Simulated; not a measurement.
# AcClO: photoexcited carriers and the lattice

What does a dense electron–hole plasma do to the lattice of AcClO?

Program: an electronic-structure code. Level of theory: DFT LDA, scalar-relativistic, plane waves, PAW. Results are calculated unless marked as measured.

The database entry behind the starting cell is an old determination (1949), so it need not match the best structure at ambient conditions.

### 1. Starting point

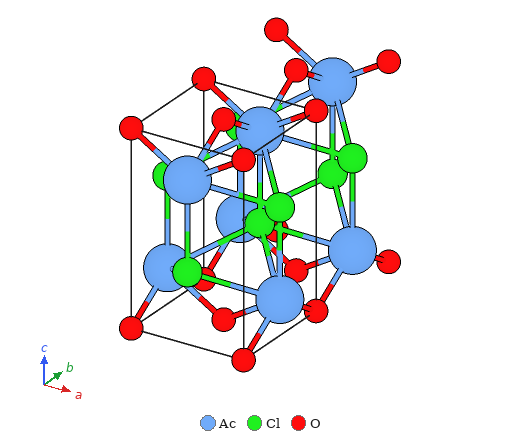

The starting structure, seen from a free direction (actinium blue, chlorine green, oxygen red). 1×2×1 cells are drawn. Some periodic images of atoms are drawn too.

### 2. Run at the given cell

The cell keeps its given size, so that the results do not carry the functional's error in volume. The ions relax in it.

File input.yaml:

```yaml
crystal:
  lattice:
    - [4.25, 0.0, 0.0]
    - [0.0, 4.25, 0.0]
    - [0.0, 0.0, 7.08]
  atoms:
    - { symbol: Ac, position: [0.0, 0.5, 0.18] }
    - { symbol: Ac, position: [0.5, 0.0, 0.82] }
    - { symbol: Cl, position: [0.0, 0.5, 0.64] }
    - { symbol: Cl, position: [0.5, 0.0, 0.36] }
    - { symbol: O, position: [0.0, 0.0, 0.0] }
    - { symbol: O, position: [0.5, 0.5, 0.0] }
kpoints:
  mp_grid: { grid: [6, 6, 4] }
hamiltonian:
  xc: lda
scf:
  occupations: { method: gaussian, width: 0.02 }
output:
  forces: true
  stress: true
  eigenvalues: true
  populations: true
  write_density: true
  write_potential: true
  elf: true
  volumetric_format: npy
relax:
  adjacent_minimum: "off"
  f_tol: 0.001
  max_steps: 60
```

Started as:

```bash
$ dft run input.yaml --threads 4 --pin off --max-ram 9216MiB --backend cpu --events-out ev --progress --plain --runs-dir out
```

Numbers of over 12 decimals in the logs are rounded to 6 here.

The program printed:

```text
Warning: output.stress: scf.convergence.dr2_threshold = 1e-9 eV (the default of a walk held to its f_tol) is looser than the 6e-10 eV advised for a printed stress (1e-10 eV for each atom of the cell: 6). What an SCF threshold leaves in a stress goes as its square root, and in the free energy as the threshold itself, and one threshold admits the most on a small cell: [figures from the program's tests cut] Every solve  [...]
Ac: projections on atomic orbitals take those of the free atom [Xe 4f14] 5d10 5f0 6s2 6p6 6d1 7s2, of charge +0.00 (hamiltonian.pseudopotentials.projection_atoms); the dataset's partial waves leave at most 8.6e-6 of an orbital's norm unspanned inside its sphere
Engine: dft, aarch64-unknown-linux-gnu
Pseudopotentials: kind: paw
Pseudopotential: Ac, paw, valence charge 21, recommended cutoff 590 eV (normal), Ac.paw
Pseudopotential: Cl, paw, valence charge 7, recommended cutoff 420 eV (normal), Cl.paw
Pseudopotential: O, paw, valence charge 6, recommended cutoff 420 eV (normal), O.paw
Functional definition: SPW92
  exchange = slater_x
  correlation = pw_c
Crystal: 6 atoms, lattice volume = 127.883 Å³
Basis set: ecut = 590 eV, 4193 PW (Γ)
Bands: 41, of which v1, the nominal top of the filled ones, is band 34 counted from 1 (33 counted from 0)
Symmetry: 16 space group operations
Space group: P4/nmm (ITA 129), of the structure as read, at distance tolerance 5.0e-5 Å
k-points: 30 of 144
Non-local potential: Ac, projectors of the file, l = 0: 3, l = 1: 3, l = 2: 3, l = 3: 3
Non-local potential: Cl, projectors of the file, l = 0: 2, l = 1: 2, l = 2: 2
Non-local potential: O, projectors of the file, l = 0: 2, l = 1: 2, l = 2: 1
PAW form: soft (Blöchl's): semilocal exchange-correlation on the pseudo side does not see the compensation charge
PAW frozen core: Ac, regenerated for the run's functional, and the local potential with it (the file was generated under x = pbe(κ = 0.804, μ = 0.219515), c = pbe(β = 0.066725))
PAW frozen core: Cl, regenerated for the run's functional, and the local potential with it (the file was generated under x = pbe(κ = 0.804, μ = 0.219515), c = pbe(β = 0.066725))
PAW frozen core: O, regenerated for the run's functional, and the local potential with it (the file was generated under x = pbe(κ = 0.804, μ = 0.219515), c = pbe(β = 0.066725))
PAW one-centre angular grid: Ac, 590 points (default); XC on 64 Gauss nodes
PAW one-centre angular grid: Cl, 110 points (default); XC on 64 Gauss nodes
PAW one-centre angular grid: O, 110 points (default); XC on 64 Gauss nodes
Initial density: superposition of atomic densities (chi_scale 0.1, normalization cell, long waves kept (reshape's long-wave potential 0.03 eV rms))
Initial wavefunctions: pseudopotential atomic-orbital guess
Functional: x = slater, c = lda
SCF iter   1: F=—  HF=-34570.639095 eV  |F-HF|=—  |Δ(HF+E_count)|=         —  Δρ=7.02e-2  dr2=1.58e1  ethr=3.10e-3  ⟨swp⟩=16.8  Hψ=8235  notcnv=0
preconditioner: auto → Resta (q_TF=auto, 2.456 Å⁻¹)  ε∞=4.3  [insulator: Δε(μ)=2.464 eV  Ē_g=12.035 eV  σ=0.020 eV  W_gap=1.00  n_scr=36 (ndim 8)  ℏωp=21.8 eV  f_vac=0.000  D(μ)=0.00/eV (n_scr^D=0)  ε∞_Penn≈4.3]
SCF iter   2: F=—  HF=-34566.452975 eV  |F-HF|=—  |Δ(HF+E_count)|=    4.19e0  Δρ=2.56e-2  dr2=2.48e0  ethr=3.10e-3  ⟨swp⟩=6.3  Hψ=3113  notcnv=0  defer=69
SCF iter   3: F=—  HF=-34565.562442 eV  |F-HF|=—  |Δ(HF+E_count)|=   8.91e-1  Δρ=1.38e-2  dr2=3.93e-1  ethr=3.10e-3  ⟨swp⟩=5.3  Hψ=2530  notcnv=0  defer=69
SCF iter   4: F=—  HF=-34565.423073 eV  |F-HF|=—  |Δ(HF+E_count)|=   1.39e-1  Δρ=8.97e-3  dr2=1.15e-1  ethr=5.77e-4  ⟨swp⟩=5.5  Hψ=2450  notcnv=0  defer=69
SCF iter   5: F=—  HF=-34565.396730 eV  |F-HF|=—  |Δ(HF+E_count)|=   2.63e-2  Δρ=2.54e-3  dr2=6.83e-3  ethr=1.68e-4  ⟨swp⟩=4.8  Hψ=2385  notcnv=0  defer=70
SCF iter   6: F=—  HF=-34565.396417 eV  |F-HF|=—  |Δ(HF+E_count)|=   3.13e-4  Δρ=4.03e-4  dr2=2.47e-4  ethr=1.00e-5  ⟨swp⟩=2.7  Hψ=2173  notcnv=0  defer=69
SCF iter   7: F=—  HF=-34565.396456 eV  |F-HF|=—  |Δ(HF+E_count)|=   3.92e-5  Δρ=8.21e-5  dr2=9.08e-6  ethr=3.63e-7  ⟨swp⟩=2.1  Hψ=1597  notcnv=0  defer=69
SCF iter   8: F=—  HF=-34565.396503 eV  |F-HF|=—  |Δ(HF+E_count)|=   4.69e-5  Δρ=3.07e-5  dr2=1.01e-6  ethr=1.34e-8  ⟨swp⟩=2.0  Hψ=1946  notcnv=0  defer=69
SCF iter   9: F=-34565.396503 eV  HF=-34565.396503 eV  |F-HF|=5.83e-9  |Δ(HF+E_count)|=   3.14e-8  Δρ=5.03e-6  dr2=2.29e-8  ethr=1.47e-10  ⟨swp⟩=23.3  Hψ=13429  notcnv=0
SCF 1 converged in 9 iterations: F = -34565.396503 eV  dr2 = 2.29e-8
  greatest PAW one-centre occupation: 0.994 electrons in one spin orbital (limit 2), on the Ac atom at site 1 (counted from 0), in its partial waves of l = 2
relax step   1: F+E_penalty+E_count = -34565.39650274 eV  Δ(F+E_penalty+E_count) = +0.000e0 eV  max|allowed force component| = 5.443e-1 eV/Å  Δτ_max = 0.0000 Å  (9 SCF iters, dr2 threshold 1.00e-7 eV, accepted)
Initial density: handed on by an earlier stage of this run
Initial wavefunctions: those handed on with the density
iter 1 solved again at ethr=6.14e-4 eV; its pass at ethr=3.10e-3 eV (dr2=4.17e-1 eV) is discarded
SCF iter   1: F=—  HF=-34565.387817 eV  |F-HF|=—  |Δ(HF+E_count)|=         —  Δρ=1.51e-2  dr2=4.29e-1  ethr=6.14e-4  ⟨swp⟩=1.0  Hψ=6201  notcnv=0  defer=60
preconditioner: auto → Resta (q_TF=auto, 2.456 Å⁻¹)  ε∞=3.7  [insulator: Δε(μ)=4.980 eV  Ē_g=13.198 eV  σ=0.020 eV  W_gap=1.00  n_scr=36 (ndim 8)  ℏωp=21.8 eV  f_vac=0.029  D(μ)=0.00/eV (n_scr^D=0)  ε∞_Penn≈3.7]
SCF iter   2: F=—  HF=-34565.284644 eV  |F-HF|=—  |Δ(HF+E_count)|=   1.03e-1  Δρ=6.94e-3  dr2=4.67e-2  ethr=6.14e-4  ⟨swp⟩=3.5  Hψ=1961  notcnv=0  defer=60
SCF iter   3: F=—  HF=-34565.270589 eV  |F-HF|=—  |Δ(HF+E_count)|=   1.41e-2  Δρ=3.23e-3  dr2=1.04e-2  ethr=6.87e-5  ⟨swp⟩=3.8  Hψ=2352  notcnv=0  defer=74
SCF iter   4: F=—  HF=-34565.268052 eV  |F-HF|=—  |Δ(HF+E_count)|=   2.54e-3  Δρ=8.02e-4  dr2=3.91e-4  ethr=1.53e-5  ⟨swp⟩=2.8  Hψ=1888  notcnv=0  defer=74
SCF iter   5: F=—  HF=-34565.267991 eV  |F-HF|=—  |Δ(HF+E_count)|=   6.05e-5  Δρ=1.23e-4  dr2=2.50e-5  ethr=5.75e-7  ⟨swp⟩=2.8  Hψ=2372  notcnv=0  defer=74
SCF iter   6: F=-34565.267993 eV  HF=-34565.267993 eV  |F-HF|=1.72e-7  |Δ(HF+E_count)|=   2.08e-6  Δρ=2.66e-5  dr2=1.12e-6  ethr=2.72e-8  ⟨swp⟩=21.2  Hψ=13437  notcnv=0
SCF 2 converged in 6 iterations: F = -34565.267993 eV  dr2 = 1.12e-6
relax step   2: F+E_penalty+E_count = -34565.26799319 eV  Δ(F+E_penalty+E_count) = +1.285e-1 eV  max|allowed force component| = 1.649e0 eV/Å  Δτ_max = 0.1169 Å  (6 SCF iters, dr2 threshold 1.85e-5 eV, rejected (line search))
SCF iter   1: F=—  HF=-34565.476797 eV  |F-HF|=—  |Δ(HF+E_count)|=         —  Δρ=1.16e-2  dr2=2.47e-1  ethr=2.93e-3  ⟨swp⟩=5.5  Hψ=3298  notcnv=0  defer=68
preconditioner: auto → Resta (q_TF=auto, 2.456 Å⁻¹)  ε∞=3.8  [insulator: Δε(μ)=4.072 eV  Ē_g=12.979 eV  σ=0.020 eV  W_gap=1.00  n_scr=36 (ndim 8)  ℏωp=21.8 eV  f_vac=0.015  D(μ)=0.00/eV (n_scr^D=0)  ε∞_Penn≈3.8]
SCF iter   2: F=—  HF=-34565.429749 eV  |F-HF|=—  |Δ(HF+E_count)|=   4.70e-2  Δρ=5.51e-3  dr2=2.72e-2  ethr=3.63e-4  ⟨swp⟩=3.1  Hψ=2227  notcnv=0  defer=72
SCF iter   3: F=—  HF=-34565.422688 eV  |F-HF|=—  |Δ(HF+E_count)|=   7.06e-3  Δρ=2.51e-3  dr2=6.06e-3  ethr=4.00e-5  ⟨swp⟩=3.6  Hψ=2118  notcnv=0  defer=72
SCF iter   4: F=—  HF=-34565.421057 eV  |F-HF|=—  |Δ(HF+E_count)|=   1.63e-3  Δρ=6.11e-4  dr2=2.38e-4  ethr=8.91e-6  ⟨swp⟩=2.5  Hψ=1848  notcnv=0  defer=72
SCF iter   5: F=—  HF=-34565.420994 eV  |F-HF|=—  |Δ(HF+E_count)|=   6.26e-5  Δρ=8.77e-5  dr2=1.66e-5  ethr=3.51e-7  ⟨swp⟩=2.9  Hψ=2303  notcnv=0  defer=72
SCF iter   6: F=—  HF=-34565.421040 eV  |F-HF|=—  |Δ(HF+E_count)|=   4.56e-5  Δρ=2.27e-5  dr2=8.77e-7  ethr=2.44e-8  ⟨swp⟩=2.0  Hψ=1542  notcnv=0  defer=72
SCF iter   7: F=-34565.421040 eV  HF=-34565.421040 eV  |F-HF|=9.39e-9  |Δ(HF+E_count)|=   2.21e-9  Δρ=6.69e-6  dr2=5.23e-8  ethr=1.47e-10  ⟨swp⟩=19.5  Hψ=10950  notcnv=0
SCF 3 converged in 7 iterations: F = -34565.421040 eV  dr2 = 5.23e-8
relax step   3: F+E_penalty+E_count = -34565.42103960 eV  Δ(F+E_penalty+E_count) = -2.454e-2 eV  max|allowed force component| = 5.755e-2 eV/Å  Δτ_max = 0.0340 Å  (7 SCF iters, dr2 threshold 1.00e-7 eV, accepted)
[...]
relax step   4: F+E_penalty+E_count = -34565.42181274 eV  Δ(F+E_penalty+E_count) = -7.731e-4 eV  max|allowed force component| = 2.660e-2 eV/Å  Δτ_max = 0.0077 Å  (4 SCF iters, dr2 threshold 2.07e-7 eV, accepted)
[...]
relax step   5: F+E_penalty+E_count = -34565.42206241 eV  Δ(F+E_penalty+E_count) = -2.497e-4 eV  max|allowed force component| = 7.102e-4 eV/Å  Δτ_max = 0.0075 Å  (5 SCF iters, dr2 threshold 4.42e-8 eV, accepted)
iter 1 solved again at ethr=1.51e-11 eV; its pass at ethr=3.10e-3 eV (dr2=1.02e-8 eV) is discarded
SCF iter   1: F=—  HF=-34565.422062 eV  |F-HF|=—  |Δ(HF+E_count)|=         —  Δρ=2.95e-6  dr2=1.02e-8  ethr=1.51e-11  ⟨swp⟩=1.0  Hψ=3180  notcnv=0
preconditioner: auto → Resta (q_TF=auto, 2.456 Å⁻¹)  ε∞=3.8  [insulator: Δε(μ)=4.330 eV  Ē_g=13.052 eV  σ=0.020 eV  W_gap=1.00  n_scr=36 (ndim 8)  ℏωp=21.8 eV  f_vac=0.020  D(μ)=0.00/eV (n_scr^D=0)  ε∞_Penn≈3.8]
SCF iter   2: F=—  HF=-34565.422062 eV  |F-HF|=—  |Δ(HF+E_count)|=  7.28e-12  Δρ=1.76e-6  dr2=3.97e-9  ethr=1.51e-11  ⟨swp⟩=1.0  Hψ=1160  notcnv=0
SCF iter   3: F=-34565.422062 eV  HF=-34565.422062 eV  |F-HF|=3.13e-10  |Δ(HF+E_count)|=  4.00e-10  Δρ=6.33e-7  dr2=4.55e-10  ethr=1.47e-12  ⟨swp⟩=6.0  Hψ=7680  notcnv=0
SCF 6 converged in 3 iterations: F = -34565.422062 eV  dr2 = 4.55e-10
relax step   6: F+E_penalty+E_count = -34565.42206241 eV  Δ(F+E_penalty+E_count) = -1.572e-9 eV  max|allowed force component| = 7.117e-4 eV/Å  Δτ_max = 0.0000 Å  (3 SCF iters, accepted)
SCF converged after 3 iterations
Free energy (F): -34565.422062 eV
Harris-Foulkes:  -34565.422062 eV  (|F-HF|=3.13e-10)
Internal energy: -34565.422062 eV  (E = F + TS)
E sigma→0 (E₀):  -34565.422062 eV
Fermi energy:    10.923936 eV
--- Per-component energies (eV) ---
  E_band       = -1236.415173
  E_kinetic    = 1470.031956
  E_local      = -8529.067069  (includes V_loc(G=0)·N_el)
  E_nonlocal   = 1437.956881
  E_hartree    = 3109.338401
  E_xc         = -1587.419123
  E_vxc        = -884.968714  (∫ρ·V_xc dr)
  E_paw        = -24139.279769  (= ΣΔE_a)
  E_vpaw       = -949.046178  (= ΣTr[D̂ρ^β])
  E_aug_tail   = 0.001934  (compensation charges beyond the density's cutoff)
  E_ewald      = -6328.279296
  E_core_change = 1.294021  (= ΣΔE_core)
  E_smearing   = -0.000000  (= −TS)
  E_closure    = -0.000000  (closes the sum)
  Σ components = -34565.422062   (vs F -34565.422062, Δ=0.00e0)
--- Forces (eV/Å), atoms counted from 1 ---
  atom   1  Ac     0.00000000     0.00000000     0.00027014
  atom   2  Ac     0.00000000     0.00000000    -0.00027014
  atom   3  Cl     0.00000000     0.00000000    -0.00071169
  atom   4  Cl     0.00000000     0.00000000     0.00071169
  atom   5  O      0.00000000     0.00000000    -0.00000000
  atom   6  O      0.00000000     0.00000000    -0.00000000
  max |Σ_I F_I| component: 1.39e-16 eV/Å
--- Stress (GPa, compression-positive) ---
       -4.178396       0.000000       0.000000
        0.000000      -4.178396       0.000000
        0.000000       0.000000      -3.559176
  P = ⅓ Tr σ = -3.9720 GPa (-39.720 kbar)
--- Band table (eV; the first three rows and the last of 30) ---
  k-point 0: bands = [... 30 lower, 7.6825, 8.3501, 8.7590, 8.7590, 13.0887, 13.5655, 14.4383, 14.7782, ... 3 higher]
  k-point 1: bands = [... 30 lower, 7.7660, 8.1134, 8.7043, 8.7043, 13.3296, 13.9495, 14.7386, 14.8255, ... 3 higher]
  k-point 2: bands = [... 30 lower, 7.8690, 7.8690, 8.6339, 8.6339, 13.9239, 14.0170, 14.6263, 14.8823, ... 3 higher]
  k-point 29: bands = [... 30 lower, 8.2666, 8.2666, 8.5853, 8.5853, 15.2668, 15.2668, 15.4165, 15.4165, ... 3 higher]
--- Relaxed structure (6 steps of the walk, 5 accepted, 0 SCFs on fresh bases) ---
  F+E_penalty+E_count = -34565.42206241 eV   max|allowed force component| = 7.117e-4 eV/Å
  atoms:
    - { symbol: Ac, position: [0, 0.5, 0.176165] }
    - { symbol: Ac, position: [0.5, 0, 0.823835] }
    - { symbol: Cl, position: [0, 0.5, 0.633051] }
    - { symbol: Cl, position: [0.5, 0, 0.366949] }
    - { symbol: O, position: [0, 0, -1.6334496007314567e-19] }
    - { symbol: O, position: [0.5, 0.5, -1.6334496007314567e-19] }
--- Löwdin populations: 6 sites ---
  site symbol       q [e]
     0     Ac     20.4408
     1     Ac     20.4408
     2     Cl      7.1274
     3     Cl      7.1274
     4      O      6.3906
     5      O      6.3906
  spilling = 0.001214 (of n_electrons = 68.000000)
```

Elapsed: 23 s, on 4 threads of Arm Neoverse V2, shared host; peak memory 0.83 GiB; 88 s of CPU time.

The steps of the relaxation:

| step | energy less that of the first step (eV) | largest force component (eV/Å) |
| --- | --- | --- |
| 1 | 0.0000 | 0.5443 |
| 2 | 0.1285 | 1.6487 |
| 3 | -0.0245 | 0.0576 |
| 4 | -0.0253 | 0.0266 |
| 5 | -0.0256 | 0.0007 |
| 6 | -0.0256 | 0.0007 |

Relaxation step 2 was tried and not accepted.

The run keeps the 16 symmetry operations that it works with, so distortions that break them were not tested.

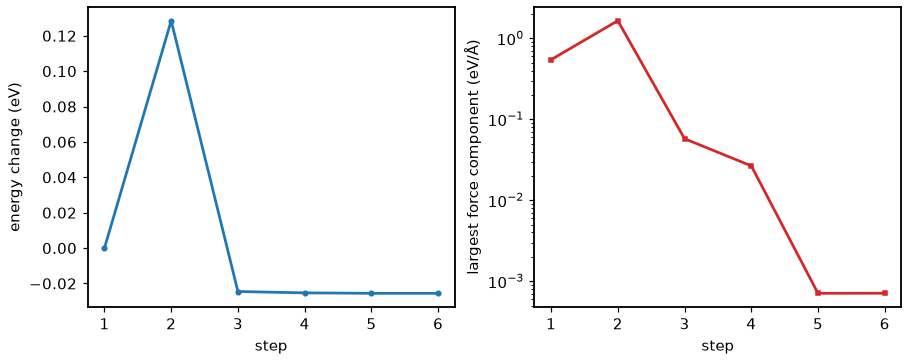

Energy and largest force along the relaxation.

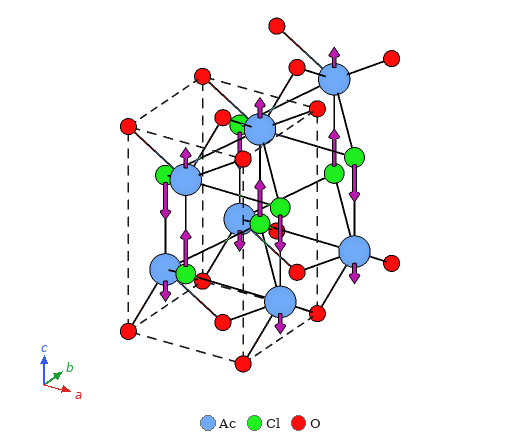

Displacements in the relaxation, exaggerated; the longest in the cell stands for 0.05 Å. 1×2×1 cells are drawn. Some periodic images of atoms are drawn too.

The atoms that moved most (Å):

| atom | dx | dy | dz | length |
| --- | --- | --- | --- | --- |
| Cl4 | 0.000 | 0.000 | 0.049 | 0.049 |
| Cl3 | 0.000 | 0.000 | -0.049 | 0.049 |
| Ac1 | 0.000 | 0.000 | -0.027 | 0.027 |
| Ac2 | 0.000 | 0.000 | 0.027 | 0.027 |

Numbers from this step:

```yaml
free_energy: -34565.4221 eV
pressure: -3.972 GPa
energy_per_atom: -5760.9037 eV
volume_per_atom: 21.31 Å³/atom
vbm_k: 0.1667, 0.1667, 0
cbm_k: 0, 0, 0
gap_on_the_ground_state_mesh: 4.330 eV
direct_gap_on_the_ground_state_mesh: 4.330 eV
```

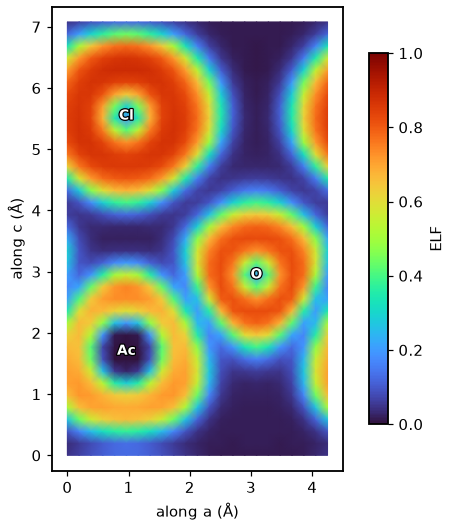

ELF in the ac plane at fractional y = 0.000, with atoms of Ac and Cl and O within 0.2 Å of it. It is the smooth field of the valence electrons, not physical close to the nuclei. The map starts off the cell's origin, so that atoms lie inside it.

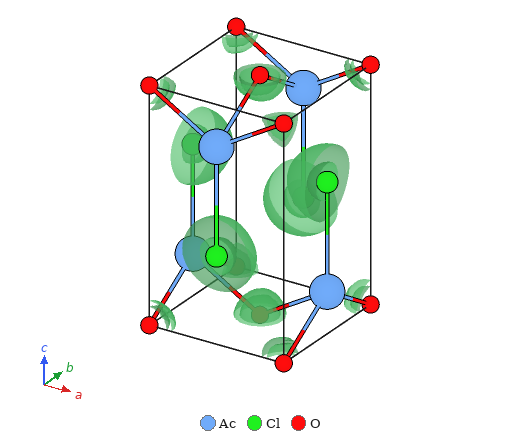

Surface of ELF = 0.81.

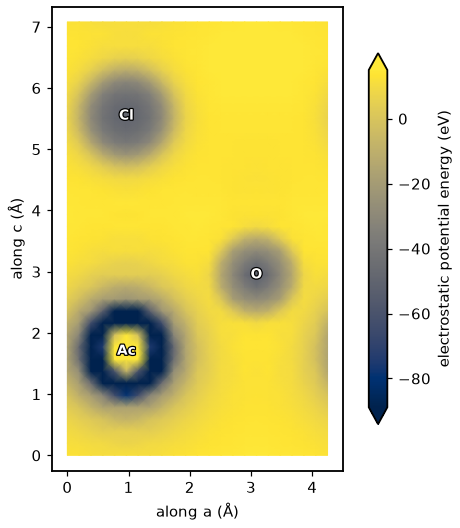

Electrostatic potential energy in the ac plane at fractional y = 0.000, with atoms of Ac and Cl and O within 0.2 Å of it. With pseudopotentials it is smooth inside the atoms' cores, unlike the true potential. The map starts off the cell's origin, so that atoms lie inside it.

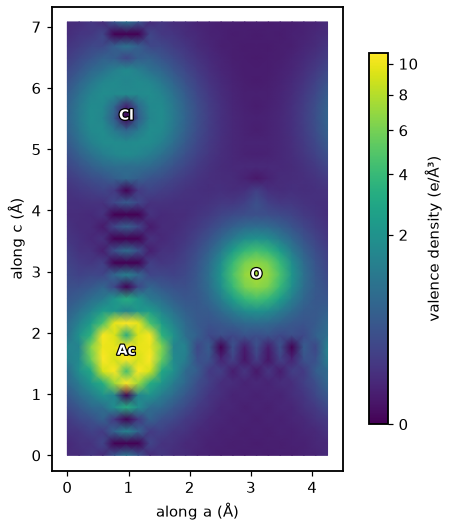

Valence density in the ac plane at fractional y = 0.000, with atoms of Ac and Cl and O within 0.2 Å of it. It is the smooth field of the valence electrons, not physical close to the nuclei. The map starts off the cell's origin, so that atoms lie inside it. The colour scale is stretched toward low values.

From the first step to the last the energy fell by 0.026 eV, and the largest move was 0.049 Å (Cl4 and 1 other atom alike).

[end of part 1 of 2]

[Launcher and loader lines and one remark on files are left out of these logs.]

[Logs are printed without paths, hosts, clocks, repeated set-up lines and the standing remarks that a program may print on its own settings, such as how far it seeks lower states.]

[Hosts, paths, dates, database ids (printed as entryN), source tags and the programs' standing remarks are cut or masked in the printed files.]
